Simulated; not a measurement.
# InH3 (triplet): correlated methods under varied settings at distance In1–H2 = 1.925 Å

What do other methods and options give for InH3 (triplet) at this geometry, and how long do they take?

Computed with an electronic-structure code, Gaussian basis. Level: the settings change from run to run.

32 further runs of the same task are left out: 6 for a known fault of the program, 20 that didn't finish, 6 set aside as unsound or not needed.

**1. The system**

The geometry derives from a PBE0/def2-TZVP stationary point (not a proven minimum). One bond is set to the value named and the two fragments are kept rigid. No spin-orbit coupling is included. Elements past krypton take def2 core potentials.

4 atoms, charge 0, spin multiplicity 3.

Atoms are counted from 1 here; the program's logs count them from 0.

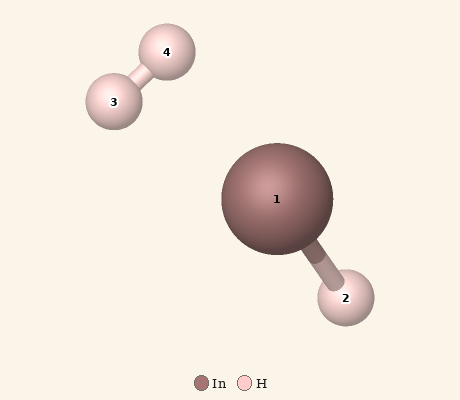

The structure; indium brown, hydrogen pink; atoms are numbered from 1 in the order of the file.

**2. CCSD on ROHF/def2-SVP**

in.yaml reads:

```yaml
crystal:
  periodic: [false, false, false]
  atoms:
    - {symbol: In, position_ang: [0.000000, 0.018436, -0.038266]}
    - {symbol: H, position_ang: [0.000000, -1.888847, -0.298836]}
    - {symbol: H, position_ang: [0.384545, -0.105638, 2.328938]}
    - {symbol: H, position_ang: [-0.384545, -0.105638, 2.328938]}
basis:
  gaussian: {orbitals: def2-SVP}
magnetization: {spin_polarized: false, initial_magnetization: 2}
correlation: {method: ccsd, electrons: outside_noble_gas, diis_vectors: 2}
output: {forces: true}
```

Launch:

```sh
$ dft run in.yaml --threads 1 --pin off --events-out ev --progress --plain --max-ram 2393MiB
```

The log of the run, shortened:

```text
Functional definition: HF
  name "HF"
  cite "Fock, Z. Phys. 61, 126 (1930) doi:10.1007/BF01340294"
  parent pbe
[...]
494 factors; integrals over basis functions are off by at most 5.6e-4 eV
[...]
mean field -5192.96038099 eV, -190.8377740866 hartree, gradient 6.0e-6 eV, S^2 2.000000; 4 other end points of the search recorded, 0 dependent functions left out
determinant -5192.96038099 eV, -190.8377740866 hartree, with singles and doubles -5195.34052180 eV, -190.9252426478 hartree
determinant -5191.69678360 eV, -190.7913377388 hartree, with singles and doubles -5194.12179759 eV, -190.8804553592 hartree
determinant -5189.90506591 eV, -190.7254933282 hartree, with singles and doubles -5192.24247630 eV, -190.8113915757 hartree
9 core orbitals not correlated: weight in the atoms' cores, before any rotation towards them, 0.998 or more for the frozen orbitals, at most 0.002 for the correlated occupied ones
reference -5192.96038099 eV, -190.8377740866 hartree; 4, 2 occupied and 28, 30 virtual orbitals, 494 factors
second order -1.69630491 eV of doubles, -0.03423004 eV of singles
cycle   1  -2.35419646 eV  change   -9.2e-2 eV  update   1.6e-2
[...]
cycle  15  -2.36463957 eV  change    5.9e-7 eV  update   5.0e-7
[...]
Total energy: -5195.32502056 eV, -190.9246729879 hartree
Atom 0 at     0.000000     0.018436    -0.038266 Å, force     0.000000    -0.922843    -0.394313 eV/Å
Atom 1 at     0.000000    -1.888847    -0.298836 Å, force     0.000000     0.943173     0.137373 eV/Å
Atom 2 at     0.384545    -0.105638     2.328938 Å, force     0.106416    -0.010165     0.128470 eV/Å
Atom 3 at    -0.384545    -0.105638     2.328938 Å, force    -0.106416    -0.010165     0.128470 eV/Å
Dipole moment:    -0.000000     0.148978     0.162568 e Å
```

Run time: 9 s. Hardware: 1 thread of AMD EPYC, shared host.

From the report: correlation -2.3646 eV; T1 0.040; largest double amplitude 0.09.

**3. CASCI(2,3)/def2-SVP**

Edit in.yaml of step 2 so:

```diff
@@ -10,3 +10,3 @@
 magnetization: {spin_polarized: false, initial_magnetization: 2}
-correlation: {method: ccsd, electrons: outside_noble_gas, diis_vectors: 2}
-output: {forces: true}
+correlation: {active_space: {window: {electrons: 2, orbitals: 3}, fixed_orbitals: true}}
+scf: {lower_state_search: light}
```

Launched as before.

The log of the run:

```text
Functional definition: HF
  name "HF"
  cite "Fock, Z. Phys. 61, 126 (1930) doi:10.1007/BF01340294"
  parent pbe
  exchange = exact_x
  correlation = 0
494 factors; integrals over basis functions are off by at most 5.6e-4 eV
mean field evaluation 1: about -5192.2051 eV, gradient 7.0e0 eV
mean field evaluation 2: about -5192.2290 eV, gradient 7.0e0 eV
mean field evaluation 4: about -5192.8794 eV, gradient 1.3e0 eV
mean field evaluation 8: about -5192.9537 eV, gradient 3.6e-1 eV
mean field evaluation 16: about -5192.2761 eV, gradient 2.9e0 eV
mean field -5192.96038099 eV, -190.8377740866 hartree, gradient 6.0e-6 eV, S^2 2.000000; 2 other end points of the search recorded, 0 dependent functions left out
reference -5192.96038099 eV, -190.8377740866 hartree; 13, 11 occupied and 28, 30 virtual orbitals, 494 factors
state -5192.96038099 eV, -190.8377740866 hartree
Total energy: -5192.96038099 eV, -190.8377740866 hartree
```

Wall time 2 s (1 thread of AMD EPYC, shared host).

From the report: 4 determinants; active occupations 1.00, 1.00, 0.00. With so small a space the active step adds no correlation: the energy is the mean field's.

**4. NEVPT2(4,7)/def2-SVP**

Edit in.yaml of step 3 so:

```diff
@@ -8,5 +8,4 @@
 basis:
-  gaussian: {orbitals: def2-SVP}
+  gaussian: {orbitals: def2-SVP, point_charges: [{charge: -0.50, position_ang: [3.837, -0.063, 0.157]}]}
 magnetization: {spin_polarized: false, initial_magnetization: 2}
-correlation: {active_space: {window: {electrons: 2, orbitals: 3}, fixed_orbitals: true}}
-scf: {lower_state_search: light}
+correlation: {method: sc_nevpt2, electrons: outside_noble_gas, active_space: {window: {electrons: 4, orbitals: 7}}}
```

The command is unchanged.

The log of the run:

```text
Functional definition: HF
  name "HF"
  cite "Fock, Z. Phys. 61, 126 (1930) doi:10.1007/BF01340294"
  parent pbe
  exchange = exact_x
  correlation = 0
494 factors; integrals over basis functions are off by at most 5.6e-4 eV
mean field evaluation 1: about -5192.0908 eV, gradient 7.0e0 eV
mean field evaluation 2: about -5192.1170 eV, gradient 7.0e0 eV
mean field evaluation 4: about -5192.8039 eV, gradient 1.3e0 eV
mean field evaluation 8: about -5192.8862 eV, gradient 3.4e-1 eV
mean field evaluation 16: about -5192.8074 eV, gradient 1.3e0 eV
mean field -5192.89136363 eV, -190.8352377451 hartree, gradient 5.8e-6 eV, S^2 2.000000; 3 other end points of the search recorded, 0 dependent functions left out
reference -5192.89136363 eV, -190.8352377451 hartree; 13, 11 occupied and 28, 30 virtual orbitals, 494 factors
state -5193.78144586 eV, -190.8679476640 hartree
state -5193.78144586 eV, -190.8679476640 hartree; corrected -5194.90113119 eV, -190.9090953406 hartree
Total energy: -5194.90113119 eV, -190.9090953406 hartree
```

Run time: 8.5 s. Hardware: 1 thread of AMD EPYC, shared host.

From the report: 441 determinants; active occupations 1.94, 1.00, 1.00, 0.04, 0.01, 0.01, 0.00.

**5. CCSD(T) on UHF/def2-SVP**

in.yaml reads:

```yaml
crystal:
  periodic: [false, false, false]
  atoms:
    - {symbol: In, position_ang: [0.000000, 0.018436, -0.038266]}
    - {symbol: H, position_ang: [0.000000, -1.888847, -0.298836]}
    - {symbol: H, position_ang: [0.384545, -0.105638, 2.328938]}
    - {symbol: H, position_ang: [-0.384545, -0.105638, 2.328938]}
basis:
  gaussian: {orbitals: def2-SVP}
magnetization: {spin_polarized: true, initial_magnetization: 2}
hamiltonian: {pseudopotentials: {relativity: none}}
correlation: {method: ccsd_t, electrons: valence}
output: {forces: true}
```

Launched as before.

The log of the run, shortened:

```text
Functional definition: HF
  name "HF"
  cite "Fock, Z. Phys. 61, 126 (1930) doi:10.1007/BF01340294"
  parent pbe
[...]
494 factors; integrals over basis functions are off by at most 5.6e-4 eV
[...]
mean field -5193.09578377 eV, -190.8427500468 hartree, gradient 1.9e-6 eV, S^2 2.034320; 4 other end points of the search recorded, 0 dependent functions left out
determinant -5193.09578377 eV, -190.8427500468 hartree, with singles and doubles -5196.10458858 eV, -190.9533215843 hartree
determinant -5191.83526049 eV, -190.7964266706 hartree, with singles and doubles -5194.88631958 eV, -190.9085510240 hartree
determinant -5190.00075295 eV, -190.7290097620 hartree, with singles and doubles -5193.00588853 eV, -190.8394464575 hartree
4 core orbitals not correlated: weight in the atoms' cores, before any rotation towards them, 1.000 or more for the frozen orbitals, at most 0.000 for the correlated occupied ones
reference -5193.09578377 eV, -190.8427500468 hartree; 9, 7 occupied and 28, 30 virtual orbitals, 494 factors
second order -2.34619389 eV of doubles, -0.00000000 eV of singles
cycle   1  -3.00874765 eV  change    5.7e-5 eV  update   5.5e-4
[...]
cycle   9  -3.00878450 eV  change    3.8e-7 eV  update   2.1e-7
perturbative correction -0.07209987 eV, -0.0026496215 hartree
[...]
Total energy: -5196.17666814 eV, -190.9559704592 hartree
Atom 0 at     0.000000     0.018436    -0.038266 Å, force     0.000000    -0.982681    -0.343513 eV/Å
Atom 1 at     0.000000    -1.888847    -0.298836 Å, force     0.000000     1.000738     0.146302 eV/Å
Atom 2 at     0.384545    -0.105638     2.328938 Å, force     0.125393    -0.009029     0.098606 eV/Å
Atom 3 at    -0.384545    -0.105638     2.328938 Å, force    -0.125393    -0.009029     0.098606 eV/Å
Dipole moment:     0.000000     0.128889     0.159732 e Å
```

It took 19 s on 1 thread of AMD EPYC, shared host.

From the report: ⟨S²⟩ of the determinant 2.034 (pure triplet: 2.00); correlation -3.0809 eV; T1 0.015; largest double amplitude 0.08.

**6. NEVPT4(SD)(2,3)/def2-SVP**

Edit in.yaml of step 5 so:

```diff
@@ -9,5 +9,5 @@
   gaussian: {orbitals: def2-SVP}
-magnetization: {spin_polarized: true, initial_magnetization: 2}
+magnetization: {spin_polarized: false, initial_magnetization: 2}
 hamiltonian: {pseudopotentials: {relativity: none}}
-correlation: {method: ccsd_t, electrons: valence}
-output: {forces: true}
+correlation: {method: fic_nevpt4_sd, electrons: outside_noble_gas, active_space: {window: {electrons: 2, orbitals: 3}}}
+accuracy: high
```

Launched as before.

The log of the run:

```text
Functional definition: HF
  name "HF"
  cite "Fock, Z. Phys. 61, 126 (1930) doi:10.1007/BF01340294"
  parent pbe
  exchange = exact_x
  correlation = 0
967 factors; integrals over basis functions are off by at most 2.1e-9 eV
mean field evaluation 1: about -5192.2204 eV, gradient 7.0e0 eV
mean field evaluation 2: about -5192.2264 eV, gradient 7.0e0 eV
mean field evaluation 4: about -5192.8813 eV, gradient 1.3e0 eV
mean field evaluation 8: about -5192.9603 eV, gradient 1.0e-1 eV
mean field evaluation 16: about -5192.9604 eV, gradient 2.5e-8 eV
mean field -5192.96043203 eV, -190.8377759621 hartree, gradient 2.5e-8 eV, S^2 2.000000; 2 other end points of the search recorded, 0 dependent functions left out
reference -5192.96043203 eV, -190.8377759621 hartree; 13, 11 occupied and 28, 30 virtual orbitals, 967 factors
state -5192.96043203 eV, -190.8377759621 hartree
state -5192.96043203 eV, -190.8377759621 hartree; corrected -5195.26735556 eV, -190.9225538380 hartree
WARN: 1 active orbitals are nearly empty or full. The corrections depend on them more than the energy does, and are more stable in an active space without them
Total energy: -5195.26735556 eV, -190.9225538380 hartree
```

Run time: 7.5 s. Hardware: 1 thread of AMD EPYC, shared host.

From the report: 4 determinants; active occupations 1.00, 1.00, 0.00. The report marks this result as in doubt.

**7. HF/def2-SVP**

Edit in.yaml of step 6 so:

```diff
@@ -10,4 +10,5 @@
 magnetization: {spin_polarized: false, initial_magnetization: 2}
-hamiltonian: {pseudopotentials: {relativity: none}}
-correlation: {method: fic_nevpt4_sd, electrons: outside_noble_gas, active_space: {window: {electrons: 2, orbitals: 3}}}
+hamiltonian: {xc: hf}
 accuracy: high
+scf: {lower_state_search: off}
+output: {orbitals: {seedname: orbitals}}
```

Same command.

The log of the run:

```text
Functional definition: HF
  name "HF"
  cite "Fock, Z. Phys. 61, 126 (1930) doi:10.1007/BF01340294"
  parent pbe
  exchange = exact_x
  correlation = 0
these checks for a lower state are left out or cut short: stability, starts, cluster_reference, orbital_swaps, neighbouring_geometries, increment
967 factors; integrals over basis functions are off by at most 2.1e-9 eV
mean field evaluation 1: about -5192.2204 eV, gradient 7.0e0 eV
mean field evaluation 2: about -5192.2264 eV, gradient 7.0e0 eV
mean field evaluation 4: about -5192.8813 eV, gradient 1.3e0 eV
mean field evaluation 8: about -5192.9603 eV, gradient 1.0e-1 eV
mean field evaluation 16: about -5192.9604 eV, gradient 2.5e-8 eV
mean field -5192.96043203 eV, -190.8377759621 hartree, gradient 2.5e-8 eV, S^2 2.000000; 0 other end points of the search recorded, 0 dependent functions left out
reference -5192.96043203 eV, -190.8377759621 hartree; 13, 11 occupied and 28, 30 virtual orbitals, 967 factors
Total energy: -5192.96043203 eV, -190.8377759621 hartree
Checks for a lower state left out: stability, starts, cluster_reference, orbital_swaps, neighbouring_geometries, increment
```

Wall time 2.4 s (1 thread of AMD EPYC, shared host).

**8. CASCI(2,3)/def2-SVP**

Edit in.yaml of step 7 so:

```diff
@@ -10,5 +10,5 @@
 magnetization: {spin_polarized: false, initial_magnetization: 2}
-hamiltonian: {xc: hf}
+hamiltonian: {pseudopotentials: {relativity: none}}
+correlation: {active_space: {window: {electrons: 2, orbitals: 3}, fixed_orbitals: true, states: [{multiplicity: 3, weights: [1, 1]}]}}
 accuracy: high
-scf: {lower_state_search: off}
-output: {orbitals: {seedname: orbitals}}
+output: {forces: true}
```

Launched as before.

The log of the run, shortened:

```text
Functional definition: HF
  name "HF"
  cite "Fock, Z. Phys. 61, 126 (1930) doi:10.1007/BF01340294"
  parent pbe
[...]
967 factors; integrals over basis functions are off by at most 2.1e-9 eV
[...]
mean field -5192.96043203 eV, -190.8377759621 hartree, gradient 2.5e-8 eV, S^2 2.000000; 2 other end points of the search recorded, 0 dependent functions left out
reference -5192.96043203 eV, -190.8377759621 hartree; 13, 11 occupied and 28, 30 virtual orbitals, 967 factors
state -5192.96043203 eV, -190.8377759621 hartree
state -5191.24392561 eV, -190.7746955145 hartree
[...]
Total energy: -5192.10217882 eV, -190.8062357383 hartree
Atom 0 at     0.000000     0.018436    -0.038266 Å, force     0.000000    -1.442882    -1.699211 eV/Å
Atom 1 at     0.000000    -1.888847    -0.298836 Å, force    -0.000000     1.588136     0.306661 eV/Å
Atom 2 at     0.384545    -0.105638     2.328938 Å, force    -0.856446    -0.072627     0.696275 eV/Å
Atom 3 at    -0.384545    -0.105638     2.328938 Å, force     0.856446    -0.072627     0.696275 eV/Å
Dipole moment:    -0.000000     0.218025     0.381296 e Å
```

Run time: 6 s. Hardware: 1 thread of AMD EPYC, shared host.

From the report: 4 determinants; active occupations (of the averaged states) 1.00, 0.50, 0.50.

**9. CASSCF(4,10)/def2-SVP**

in.yaml reads:

```yaml
crystal:
  periodic: [false, false, false]
  atoms:
    - {symbol: In, position_ang: [0.000000, 0.018436, -0.038266]}
    - {symbol: H, position_ang: [0.000000, -1.888847, -0.298836]}
    - {symbol: H, position_ang: [0.384545, -0.105638, 2.328938]}
    - {symbol: H, position_ang: [-0.384545, -0.105638, 2.328938]}
basis:
  gaussian: {orbitals: def2-SVP, fitting: {mean_field: def2-universal-jkfit}}
magnetization: {spin_polarized: false, initial_magnetization: 2}
correlation: {active_space: {window: {electrons: 4, orbitals: 10}}}
output: {forces: true}
```

The command is unchanged.

The log of the run, shortened:

```text
Functional definition: HF
  name "HF"
  cite "Fock, Z. Phys. 61, 126 (1930) doi:10.1007/BF01340294"
  parent pbe
[...]
272 factors; integrals over basis functions are off by at most 4.5e-1 eV
[...]
mean field -5192.96070549 eV, -190.8377860116 hartree, gradient 9.6e-7 eV, S^2 2.000000; 2 other end points of the search recorded, 0 dependent functions left out
reference -5192.96070549 eV, -190.8377860116 hartree; 13, 11 occupied and 28, 30 virtual orbitals, 272 factors
state -5194.11091917 eV, -190.8800555848 hartree
[...]
Total energy: -5194.11091917 eV, -190.8800555848 hartree
Atom 0 at     0.000000     0.018436    -0.038266 Å, force    -0.000000    -0.906727    -0.510706 eV/Å
Atom 1 at     0.000000    -1.888847    -0.298836 Å, force     0.000000     0.932597     0.135082 eV/Å
Atom 2 at     0.384545    -0.105638     2.328938 Å, force    -0.440015    -0.012935     0.187812 eV/Å
Atom 3 at    -0.384545    -0.105638     2.328938 Å, force     0.440015    -0.012935     0.187812 eV/Å
Dipole moment:     0.000000     0.146617     0.176172 e Å
```

It took 14 s on 1 thread of AMD EPYC, shared host.

From the report: 2,025 determinants; active occupations 1.93, 1.00, 0.99, 0.04, 0.01, 0.01, 0.01, 0.00, 0.00, 0.00.

**10. CISD/def2-SVP**

Edit in.yaml of step 9 so:

```diff
@@ -10,3 +10,3 @@
 magnetization: {spin_polarized: false, initial_magnetization: 2}
-correlation: {active_space: {window: {electrons: 4, orbitals: 10}}}
-output: {forces: true}
+correlation: {active_space: {ras: {orbitals: [11, 2, 28], electrons: 24, max_holes: 2, max_particles: 2}, fixed_orbitals: true}}
+accuracy: high
```

Same command.

The log of the run:

```text
Functional definition: HF
  name "HF"
  cite "Fock, Z. Phys. 61, 126 (1930) doi:10.1007/BF01340294"
  parent pbe
  exchange = exact_x
  correlation = 0
272 factors; integrals over basis functions are off by at most 4.5e-1 eV
mean field evaluation 1: about -5192.2273 eV, gradient 7.0e0 eV
mean field evaluation 2: about -5192.7822 eV, gradient 2.4e0 eV
mean field evaluation 4: about -5192.9190 eV, gradient 7.7e-1 eV
mean field evaluation 8: about -5192.9607 eV, gradient 3.9e-8 eV
mean field -5192.96070536 eV, -190.8377860067 hartree, gradient 3.9e-8 eV, S^2 2.000000; 2 other end points of the search recorded, 0 dependent functions left out
reference -5192.96070536 eV, -190.8377860067 hartree; 13, 11 occupied and 28, 30 virtual orbitals, 272 factors
state -5196.32175753 eV, -190.9613023957 hartree
Total energy: -5196.32175753 eV, -190.9613023957 hartree
```

Run time: 81 s. Hardware: 1 thread of AMD EPYC, shared host; peak memory 0.29 GiB.

From the report: 400,132 determinants.

**11. The runs in one table**

Where basis and cores are those of an earlier FCI/def2-SVP run (-5195.3753 eV), and the state is the same kind, the miss against it is given. † marks a result that the program doubts.

```csv
level,correlated,functions,energy (eV),from FCI (meV),time
CCSD on ROHF/def2-SVP,outside noble gas,41,-5195.3250,50.3,9 s
"CASCI(2,3)/def2-SVP",,41,-5192.9604,2415.0,2 s
"NEVPT2(4,7)/def2-SVP (beside a point charge)",outside noble gas,41,-5194.9011,,8.5 s
CCSD(T) on UHF/def2-SVP,valence,41,-5196.1767,,19 s
"NEVPT4(SD)(2,3)/def2-SVP †",outside noble gas,41,-5195.2674,,7.5 s
HF/def2-SVP,,41,-5192.9604,2414.9,2.4 s
"CASCI(2,3)/def2-SVP (mean of several states)",,41,-5192.1022,,6 s
"CASSCF(4,10)/def2-SVP",,41,-5194.1109,1264.4,14 s
CISD/def2-SVP,all,41,-5196.3218,,81 s
```

**12. Summary of results**

| quantity | value |
| --- | --- |
| runs | 9 |
| quickest | CASCI(2,3)/def2-SVP, 2 s |
| slowest | CISD/def2-SVP, 81 s |

**Reading.** Total energies in different bases, with other cores or another treatment of relativity can't be set against each other. CISD/def2-SVP took 41 times as long as CASCI(2,3)/def2-SVP; the jobs differ in more than the method. Hartree-Fock, CASSCF and CASCI lack dynamic correlation by design.
